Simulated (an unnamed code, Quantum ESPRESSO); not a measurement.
# Mg (P6_3/mmc): electron–phonon coupling with Quantum ESPRESSO

What λ does ph.x give for Mg (P6_3/mmc), and how does it hang on the broadening? The first relaxation steps of the session are not shown, so no cell shown is the starting entry, unless a step says so.

Program: the unnamed code and Quantum ESPRESSO 7.5. Level of theory: DFT PBE, scalar-relativistic, plane waves, PAW, in the first sound run; inputs show where later runs differ. Results are calculated unless marked as measured.

### 1. The cell after earlier relaxation steps

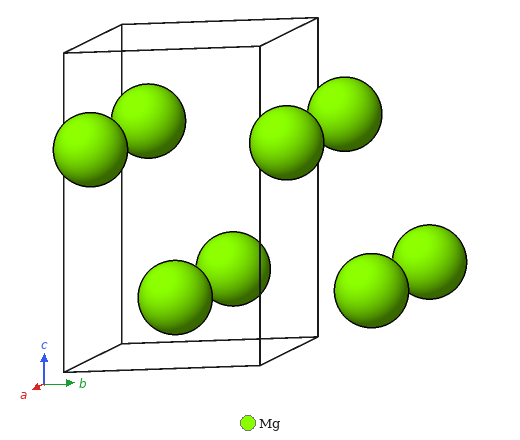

Start, viewed slightly off an axis; magnesium green. 2×2×1 cells are drawn.

Structure file:

```cif
data_structure
_symmetry_space_group_name_H-M 'P 1'
_symmetry_Int_Tables_number 1
_cell_length_a 3.2115
_cell_length_b 3.2115
_cell_length_c 5.1411
_cell_angle_alpha 90.000
_cell_angle_beta 90.000
_cell_angle_gamma 120.000
_cell_volume 45.92
loop_
_atom_site_label
_atom_site_type_symbol
_atom_site_fract_x
_atom_site_fract_y
_atom_site_fract_z
_atom_site_occupancy
Mg1 Mg 0.33333 0.66667 0.25000 1
Mg2 Mg 0.66667 0.33333 0.75000 1
```

### 2. Tight relaxation

Phonons are second derivatives about the minimum, so the remaining forces must be small: the thresholds are tightened. Earlier relaxation steps are not shown.

input.yaml

```yaml
crystal:
  lattice:
    - [3.211513939, 0.0, 0.0]
    - [-1.6057569695, 2.7812526558, 0.0]
    - [0.0, 0.0, 5.1410804249]
  atoms:
    - { symbol: Mg, position: [0.3333333333, 0.6666666667, 0.25] }
    - { symbol: Mg, position: [0.6666666667, 0.3333333333, 0.75] }
kpoints:
  mp_grid: { grid: [12, 12, 6] }
hamiltonian:
  xc: pbe
scf:
  occupations: { method: methfessel_paxton, width: 0.2 }
output:
  forces: true
  stress: true
  eigenvalues: true
relax:
  adjacent_minimum: "off"
  f_tol: 0.001
  max_steps: 60
  cell: { stress_tol: 0.01 }
```

Run with:

```console
$ dft run input.yaml --threads 4 --pin off --max-ram 8192MiB --backend cpu --events-out ev --progress --plain --runs-dir out
```

Numbers of over 12 decimals in the logs are rounded to 6 here.

What it wrote:

```text
[the first part of the log is left out]
  E_hartree    = 1157.415348
  E_xc         = -56.823402
  E_vxc        = -73.303199  (∫ρ·V_xc dr)
  E_paw        = -585.047323  (= ΣΔE_a)
  E_vpaw       = -56.545495  (= ΣTr[D̂ρ^β])
  E_aug_tail   = -0.000007  (compensation charges beyond the density's cutoff)
  E_ewald      = -1463.258299
  E_smearing   = -0.002164  (= −TS)
  E_closure    = -0.000000  (closes the sum)
  Σ components = -3847.609066   (vs F -3847.609066, Δ=0.00e0)
--- Forces (eV/Å), atoms counted from 1 ---
  atom   1  Mg    -0.00000000     0.00000000     0.00000000
  atom   2  Mg     0.00000000    -0.00000000    -0.00000000
  max |Σ_I F_I| component: 0.00e0 eV/Å
--- Stress (GPa, compression-positive) ---
       -0.001408      -0.000000       0.000000
       -0.000000      -0.001408       0.000000
        0.000000       0.000000      -0.004779
  P = ⅓ Tr σ = -0.0025 GPa (-0.025 kbar)
--- Band table (eV; the first three rows and the last of 76) ---
  k-point 0: bands = ["-70.3476", "-70.3445", "-37.1190", "-37.0896", "-37.0896", "-37.0856", "-37.0844", "-37.0844", "-1.2801", "4.0299", "4.5110", "16.4666", "16.4666", "16.5624"]
  k-point 1: bands = ["-70.3474", "-70.3447", "-37.1168", "-37.0892", "-37.0892", "-37.0878", "-37.0847", "-37.0847", "-1.1217", "2.5915", "6.2216", "16.1565", "16.5910", "16.5910"]
  k-point 2: bands = ["-70.3469", "-70.3453", "-37.1107", "-37.0940", "-37.0883", "-37.0883", "-37.0857", "-37.0857", "-0.6482", "1.2194", "8.4094", "13.4926", "16.9330", "16.9330"]
  k-point 75: bands = ["-70.3441", "-70.3441", "-37.1109", "-37.1109", "-37.1029", "-37.1029", "-37.0913", "-37.0913", "5.8275", "5.8275", "6.3153", "6.3153", "7.1614", "7.1614"]
--- Relaxed structure (3 steps of the walk, 3 accepted, 1 SCFs on fresh bases) ---
  F+E_penalty+E_count = -3847.60906637 eV   max|allowed force component| = 4.626e-17 eV/Å   (the final SCF, on the basis selected at the relaxed cell)
  cell:  # Å, volume = 45.9124 Å³
    - [3.207831, 0.0, 0.0]
    - [-1.603915, 2.778063, 0.0]
    - [0.0, 0.0, 5.152010]
  atoms:
    - { symbol: Mg, position: [0.333333, 0.666667, 0.25] }
    - { symbol: Mg, position: [0.666667, 0.333333, 0.75] }
```

Elapsed: 2.1 s, on 4 threads of Arm Neoverse V2, shared host; peak memory 0.33 GiB; 7.4 s of CPU time.

Step by step:

```
step  energy less that of the first step (eV)  largest force component (eV/Å)  pressure (GPa)  volume (Å³)
   1                                   0.0000                          0.0000           -0.01        45.92
   2                                   0.0000                          0.0000            0.00        45.91
   3                                   0.0000                          0.0000            0.00        45.91
   4                                   0.0000                          0.0000            0.00        45.91
```

The log counts 1 steps on a newly chosen plane-wave basis, not all of them marked here; energy and pressure can jump at such steps.

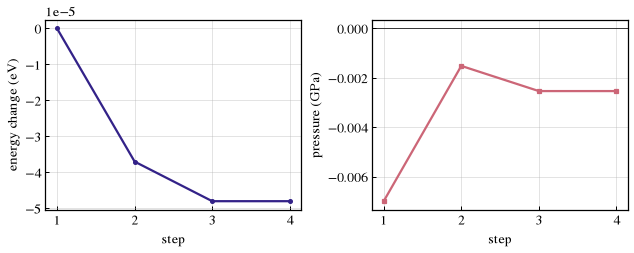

Energy and pressure along the relaxation.

```
conventional cell, symmetrised  before  after  change
                         a (Å)   3.212  3.208  -0.1 %
                         b (Å)   3.212  3.208  -0.1 %
                         c (Å)   5.141  5.152  +0.2 %
              volume (Å³/atom)   22.96  22.96  -0.0 %
```

The relaxed structure:

```xyz
2
Lattice="3.2078 0.0000 0.0000 -1.6039 2.7781 0.0000 0.0000 0.0000 5.1520" Properties=species:S:1:pos:R:3 pbc="T T T"
Mg    0.0000    1.8520    1.2880
Mg    1.6039    0.9260    3.8640
```

This step gave:

```
pressure          : -0.002532 GPa
volume per atom   : 22.96 Å³
metallic on mesh  : yes
gap on the k-mesh : 0 eV
```

The largest force is now zero by symmetry and the largest stress component 0.0048 GPa.

### 3. Second program, ground state

ph.x needs a tightly converged ground state on the same k mesh; the cell is that of the step before.

This step: DFT PBE, scalar-relativistic, plane waves, GBRV ultrasoft pseudopotentials (Quantum ESPRESSO 7.5).

pw.in

```
&control
   calculation = 'scf'
   prefix = 'x'
   outdir = './tmp'
   pseudo_dir = './pseudo'
   tprnfor = .true.
   tstress = .true.
/
&system
   ibrav = 4
   celldm(1) = 6.06192202
   celldm(3) = 1.60607262
   nat = 2
   ntyp = 1
   ecutwfc = 52.0
   ecutrho = 416.0
   occupations = 'smearing'
   smearing = 'fd'
   degauss = 0.00734986
   nbnd = 20
/
&electrons
   conv_thr = 1.0d-11
   mixing_beta = 0.5
/
ATOMIC_SPECIES
 Mg     24.3050  Mg.upf
ATOMIC_POSITIONS crystal
 Mg     0.333333333   0.666666667   0.250000000
 Mg     0.666666667   0.333333333   0.750000000
K_POINTS automatic
 12 12 6 0 0 0
```

Run with:

```console
$ OMP_NUM_THREADS=1 mpirun -n 4 pw.x -nk 4 -in pw.in > pw.x.log
```

What it wrote:

```text
Program PWSCF v.7.5

     This program is part of the open-source Quantum ESPRESSO suite
     for quantum simulation of materials; please cite
         "P. Giannozzi et al., J. Phys.:Condens. Matter 21 395502 (2009);
         "P. Giannozzi et al., J. Phys.:Condens. Matter 29 465901 (2017);
         "P. Giannozzi et al., J. Chem. Phys. 152 154105 (2020);
     in publications or presentations arising from this work. More details at

     G-vector sticks info
     --------------------
     sticks:   dense  smooth     PW     G-vecs:    dense   smooth      PW
     Sum        1045     517    163                44367    15669    2683

     Using Slab Decomposition

     bravais-lattice index     =            4
     lattice parameter (alat)  =       6.0619  a.u.
     unit-cell volume          =     309.8324 (a.u.)^3
     number of atoms/cell      =            2
     number of atomic types    =            1
     number of electrons       =        20.00
     number of Kohn-Sham states=           20
     kinetic-energy cutoff     =      52.0000  Ry
     charge density cutoff     =     416.0000  Ry
     scf convergence threshold =      1.0E-11
     mixing beta               =       0.5000
     number of iterations used =            8  plain     mixing
     Exchange-correlation=  SLA  PW   PBX  PBC
                           (   1   4   3   4   0   0   0)

     celldm(1)=   6.061922  celldm(2)=   0.000000  celldm(3)=   1.606073
     celldm(4)=   0.000000  celldm(5)=   0.000000  celldm(6)=   0.000000

     crystal axes: (cart. coord. in units of alat)
               a(1) = (   1.000000   0.000000   0.000000 )
               a(2) = (  -0.500000   0.866025   0.000000 )
               a(3) = (   0.000000   0.000000   1.606073 )

     reciprocal axes: (cart. coord. in units 2 pi/alat)
               b(1) = (  1.000000  0.577350 -0.000000 )
               b(2) = (  0.000000  1.154701  0.000000 )
               b(3) = (  0.000000 -0.000000  0.622637 )

     PseudoPot. # 1 for Mg read from file:
     ./pseudo/Mg.upf
     Pseudo is Ultrasoft, Zval = 10.0
     Using radial grid of  821 points,  7 beta functions with:
                l(1) =   0
                l(2) =   0
                l(3) =   0
                l(4) =   1
                l(5) =   1
                l(6) =   2
                l(7) =   2
     Q(r) pseudized with  8 coefficients,  rinner =    1.200   1.200   1.200
                                                       1.200   1.200

     atomic species   valence    mass     pseudopotential
     Mg               10.00    24.30500     Mg( 1.00)

     24 Sym. Ops., with inversion, found (12 have fractional translation)

   Cartesian axes

     site n.     atom                  positions (alat units)
         1        Mg     tau(   1) = (  -0.0000000   0.5773503   0.4015182  )
         2        Mg     tau(   2) = (   0.5000000   0.2886751   1.2045545  )

     number of k points=    76  Fermi-Dirac smearing, width (Ry)=  0.0073
                       cart. coord. in units 2pi/alat
        k(    1) = (   0.0000000   0.0000000   0.0000000), wk =   0.0023148
        k(    2) = (   0.0000000   0.0000000   0.1037728), wk =   0.0046296
        k(    3) = (   0.0000000   0.0000000   0.2075456), wk =   0.0046296
        k(    4) = (   0.0000000   0.0000000  -0.3113184), wk =   0.0023148
        k(    5) = (   0.0000000   0.0962250   0.0000000), wk =   0.0138889
        k(    6) = (   0.0000000   0.0962250   0.1037728), wk =   0.0277778
        k(    7) = (   0.0000000   0.0962250   0.2075456), wk =   0.0277778
        k(    8) = (   0.0000000   0.0962250  -0.3113184), wk =   0.0138889
        k(    9) = (   0.0000000   0.1924501   0.0000000), wk =   0.0138889
        k(   10) = (   0.0000000   0.1924501   0.1037728), wk =   0.0277778
        k(   11) = (   0.0000000   0.1924501   0.2075456), wk =   0.0277778
        k(   12) = (   0.0000000   0.1924501  -0.3113184), wk =   0.0138889
        k(   13) = (   0.0000000   0.2886751   0.0000000), wk =   0.0138889
        k(   14) = (   0.0000000   0.2886751   0.1037728), wk =   0.0277778
        k(   15) = (   0.0000000   0.2886751   0.2075456), wk =   0.0277778
        k(   16) = (   0.0000000   0.2886751  -0.3113184), wk =   0.0138889
[...]
k(   69) = (   0.2500000   0.5292377   0.0000000), wk =   0.0277778
        k(   70) = (   0.2500000   0.5292377   0.1037728), wk =   0.0555556
        k(   71) = (   0.2500000   0.5292377   0.2075456), wk =   0.0555556
        k(   72) = (   0.2500000   0.5292377  -0.3113184), wk =   0.0277778
        k(   73) = (   0.3333333   0.5773503   0.0000000), wk =   0.0046296
        k(   74) = (   0.3333333   0.5773503   0.1037728), wk =   0.0092593
        k(   75) = (   0.3333333   0.5773503   0.2075456), wk =   0.0092593
        k(   76) = (   0.3333333   0.5773503  -0.3113184), wk =   0.0046296

     Dense  grid:    44367 G-vectors     FFT dimensions: (  40,  40,  64)

     Smooth grid:    15669 G-vectors     FFT dimensions: (  27,  27,  48)

     Initial potential from superposition of free atoms

     starting charge      19.3995, renormalised to      20.0000
     Starting wfcs are   10 randomized atomic wfcs +   10 random wfcs

     Self-consistent Calculation

     iteration #  1     ecut=    52.00 Ry     beta= 0.50
     Davidson diagonalization with overlap
     ethr =  1.00E-02,  avg # of iterations =  6.4

     total energy              =    -250.62402978 Ry
     estimated scf accuracy    <       0.29395617 Ry

     iteration #  2     ecut=    52.00 Ry     beta= 0.50
     Davidson diagonalization with overlap
     ethr =  1.47E-03,  avg # of iterations =  2.0

     total energy              =    -250.64768640 Ry
     estimated scf accuracy    <       0.01988344 Ry

     iteration #  3     ecut=    52.00 Ry     beta= 0.50
     Davidson diagonalization with overlap
     ethr =  9.94E-05,  avg # of iterations =  2.6

     total energy              =    -250.64926406 Ry
     estimated scf accuracy    <       0.00152349 Ry

     iteration #  4     ecut=    52.00 Ry     beta= 0.50
     Davidson diagonalization with overlap
     ethr =  7.62E-06,  avg # of iterations =  3.7

     total energy              =    -250.64935963 Ry
     estimated scf accuracy    <       0.00000149 Ry

     iteration #  5     ecut=    52.00 Ry     beta= 0.50
     Davidson diagonalization with overlap
     ethr =  7.45E-09,  avg # of iterations =  2.2

     total energy              =    -250.64936099 Ry
     estimated scf accuracy    <       0.00000026 Ry

[...]
ethr =  3.97E-13,  avg # of iterations =  2.0

     End of self-consistent calculation

          k = 0.0000 0.0000 0.0000 (  1961 PWs)   bands (ev):

   -70.6024 -70.5993 -37.3901 -37.3614 -37.3614 -37.3567 -37.3562 -37.3562
    -1.5220   3.7878   4.2678  16.2360  16.2360  16.3340  16.3340  17.2822
    18.7114  20.0473  20.2778  20.4061

          k = 0.0000 0.0000 0.1038 (  1943 PWs)   bands (ev):

   -70.6022 -70.5995 -37.3878 -37.3610 -37.3610 -37.3589 -37.3565 -37.3565
    -1.3637   2.3486   5.9796  15.9254  16.3605  16.3605  16.4407  16.4407
    18.8197  18.8773  19.5717  19.5719

          k = 0.0000 0.0000 0.2075 (  1936 PWs)   bands (ev):

   -70.6017 -70.6001 -37.3817 -37.3651 -37.3601 -37.3601 -37.3575 -37.3575
    -0.8905   0.9765   8.1688  13.2575  16.7027  16.7027  16.7350  16.7350
    18.5940  18.5941  18.7772  18.7774

          k = 0.0000 0.0000-0.3113 (  1930 PWs)   bands (ev):

   -70.6009 -70.6009 -37.3734 -37.3734 -37.3588 -37.3588 -37.3588 -37.3588
    -0.1076  -0.1076  10.6088  10.6088  16.9912  16.9912  16.9912  16.9912
    18.1580  18.1580  18.1580  18.1580

          k = 0.0000 0.0962 0.0000 (  1950 PWs)   bands (ev):

   -70.6023 -70.5993 -37.3893 -37.3629 -37.3619 -37.3577 -37.3570 -37.3564
    -1.3859   3.9113   4.3996  13.9720  15.0321  15.8571  17.7258  18.2294
    18.6784  19.5597  19.6665  19.9104

          k = 0.0000 0.0962 0.1038 (  1938 PWs)   bands (ev):

   -70.6021 -70.5995 -37.3872 -37.3625 -37.3615 -37.3600 -37.3573 -37.3568
    -1.2278   2.4785   6.1041  14.0847  15.1613  15.7436  16.4307  17.6697
    17.9340  18.7301  19.3517  20.1208

          k = 0.0000 0.0962 0.2075 (  1937 PWs)   bands (ev):

   -70.6015 -70.6000 -37.3815 -37.3658 -37.3614 -37.3605 -37.3584 -37.3578
    -0.7554   1.1087   8.2870  13.3056  14.5908  15.5472  15.7975  17.0143
    17.3463  18.5256  18.6268  20.0605

          k = 0.0000 0.0962-0.3113 (  1944 PWs)   bands (ev):

   -70.6008 -70.6008 -37.3737 -37.3737 -37.3599 -37.3599 -37.3591 -37.3591
     0.0263   0.0263  10.7149  10.7149  15.1492  15.1492  16.1807  16.1807
    17.7134  17.7134  19.1981  19.1981

          k = 0.0000 0.1925 0.0000 (  1938 PWs)   bands (ev):

[...]
18.6123  18.7606  19.2572  19.9832

          k = 0.0000 0.1925 0.1038 (  1944 PWs)   bands (ev):

[...]
17.2971  18.1759  19.6763  19.7313

          k = 0.0000 0.1925 0.2075 (  1958 PWs)   bands (ev):

[...]
16.2066  17.6107  20.2184  20.8959

          k = 0.0000 0.1925-0.3113 (  1954 PWs)   bands (ev):

[...]
16.7295  16.7295  20.8640  20.8640

          k = 0.0000 0.2887 0.0000 (  1948 PWs)   bands (ev):

[...]
17.7332  18.3379  19.2148  19.4884

          k = 0.0000 0.2887 0.1038 (  1954 PWs)   bands (ev):

[...]
16.5282  17.3104  18.8695  19.8032

          k = 0.0000 0.2887 0.2075 (  1958 PWs)   bands (ev):

[...]
15.4751  16.7351  18.9733  21.7152

          k = 0.0000 0.2887-0.3113 (  1962 PWs)   bands (ev):

[...]
15.8766  15.8766  20.9432  20.9432

          k = 0.0000 0.3849 0.0000 (  1970 PWs)   bands (ev):

[...]
k = 0.0000 0.3849 0.1038 (  1954 PWs)   bands (ev):

[...]
k = 0.0000 0.3849 0.2075 (  1964 PWs)   bands (ev):

[...]
k = 0.0000 0.3849-0.3113 (  1968 PWs)   bands (ev):

[...]
k = 0.0000 0.4811 0.0000 (  1962 PWs)   bands (ev):

[...]
k = 0.0000 0.4811-0.3113 (  1980 PWs)   bands (ev):

[...]
k = 0.0000-0.5774 0.0000 (  1958 PWs)   bands (ev):

[...]
k = 0.0000-0.5774 0.1038 (  1960 PWs)   bands (ev):

[...]
k = 0.0000-0.5774 0.2075 (  1968 PWs)   bands (ev):

[...]
k = 0.0000-0.5774-0.3113 (  1968 PWs)   bands (ev):

[...]
k = 0.0833 0.1443-0.3113 (  1956 PWs)   bands (ev):

[...]
k = 0.0833 0.2406-0.3113 (  1966 PWs)   bands (ev):

[...]
k = 0.0833 0.3368-0.3113 (  1964 PWs)   bands (ev):

[...]
k = 0.0833 0.4330-0.3113 (  1964 PWs)   bands (ev):

[...]
k = 0.0833 0.5292-0.3113 (  1972 PWs)   bands (ev):

[...]
k = 0.1667 0.2887-0.3113 (  1964 PWs)   bands (ev):

[...]
k = 0.1667 0.3849-0.3113 (  1960 PWs)   bands (ev):

[...]
k = 0.1667 0.4811-0.3113 (  1966 PWs)   bands (ev):

[...]
k = 0.1667 0.5774-0.3113 (  1966 PWs)   bands (ev):

[...]
k = 0.2500 0.4330 0.1038 (  1969 PWs)   bands (ev):

[...]
k = 0.2500 0.4330 0.2075 (  1971 PWs)   bands (ev):

[...]
k = 0.2500 0.4330-0.3113 (  1968 PWs)   bands (ev):

[...]
k = 0.2500 0.5292 0.0000 (  1974 PWs)   bands (ev):

[...]
12.6824  20.0292  22.6039  23.6504

          k = 0.2500 0.5292 0.1038 (  1966 PWs)   bands (ev):

[...]
13.9853  19.9603  21.2058  22.5392

          k = 0.2500 0.5292 0.2075 (  1965 PWs)   bands (ev):

[...]
16.0026  18.1364  19.4758  20.8433

          k = 0.2500 0.5292-0.3113 (  1960 PWs)   bands (ev):

[...]
16.8948  16.8948  18.5393  18.5393

          k = 0.3333 0.5774 0.0000 (  1965 PWs)   bands (ev):

   -70.5989 -70.5989 -37.3796 -37.3747 -37.3747 -37.3702 -37.3702 -37.3697
     4.7625   4.7714   4.7714   9.5454   9.5454   9.8067  10.2717  11.4183
    11.4183  22.2466  22.6648  22.6648

          k = 0.3333 0.5774 0.1038 (  1953 PWs)   bands (ev):

   -70.5989 -70.5989 -37.3789 -37.3778 -37.3778 -37.3703 -37.3672 -37.3672
     4.9057   4.9057   4.9081   8.4078   8.6514   8.6514  11.9674  12.5898
    12.5898  21.8865  21.8865  21.9316

          k = 0.3333 0.5774 0.2075 (  1956 PWs)   bands (ev):

   -70.5989 -70.5989 -37.3811 -37.3811 -37.3771 -37.3721 -37.3639 -37.3639
     5.2734   5.2734   5.3451   7.0958   7.5054   7.5054  14.1676  14.5884
    14.5884  19.4028  19.5238  19.5238

          k = 0.3333 0.5774-0.3113 (  1956 PWs)   bands (ev):

   -70.5989 -70.5989 -37.3823 -37.3823 -37.3746 -37.3746 -37.3626 -37.3626
     5.5856   5.5856   6.0741   6.0741   6.9191   6.9191  16.4638  16.4638
    16.6594  16.6594  17.4596  17.4596

     the Fermi energy is     5.3786 ev

!    total energy              =    -250.64936105 Ry
     estimated scf accuracy    <          2.7E-13 Ry
     smearing contrib. (-TS)   =      -0.00194073 Ry
     internal energy E=F+TS    =    -250.64742033 Ry

     The total energy is F=E-TS. E is the sum of the following terms:
     one-electron contribution =    -209.62945507 Ry
     hartree contribution      =     100.28835440 Ry
     xc contribution           =     -33.75881822 Ry
     ewald contribution        =    -107.54750143 Ry

     convergence has been achieved in   9 iterations

     Forces acting on atoms (cartesian axes, Ry/au):

     atom    1 type  1   force =     0.00000000    0.00000000    0.00000000
     atom    2 type  1   force =    -0.00000000   -0.00000000    0.00000000

     Total force =     0.000000     Total SCF correction =     0.000000

     Computing stress (Cartesian axis) and pressure

          total   stress  (Ry/bohr**3)                   (kbar)     P=       -0.42
  -0.00000505   0.00000000   0.00000000           -0.74        0.00        0.00
   0.00000000  -0.00000505   0.00000000            0.00       -0.74        0.00
   0.00000000   0.00000000   0.00000163            0.00        0.00        0.24

     Writing all to output data dir ./tmp/x.save/ :
     XML data file, charge density, pseudopotentials, collected wavefunctions

   JOB DONE.
```

This step gave:

```
pressure : -0.04133 GPa
```

With these potentials, mesh and smearing the cell is at -0.041 GPa.

(Part 1 of 5 ends here.)

[Logs are printed without paths, hosts, clocks, repeated set-up lines and the standing remarks that a program may print on its own settings, such as how far it seeks lower states.]

[Hosts, paths, dates, database ids (printed as entryN), source tags and the programs' standing remarks are cut or masked in the printed files.]
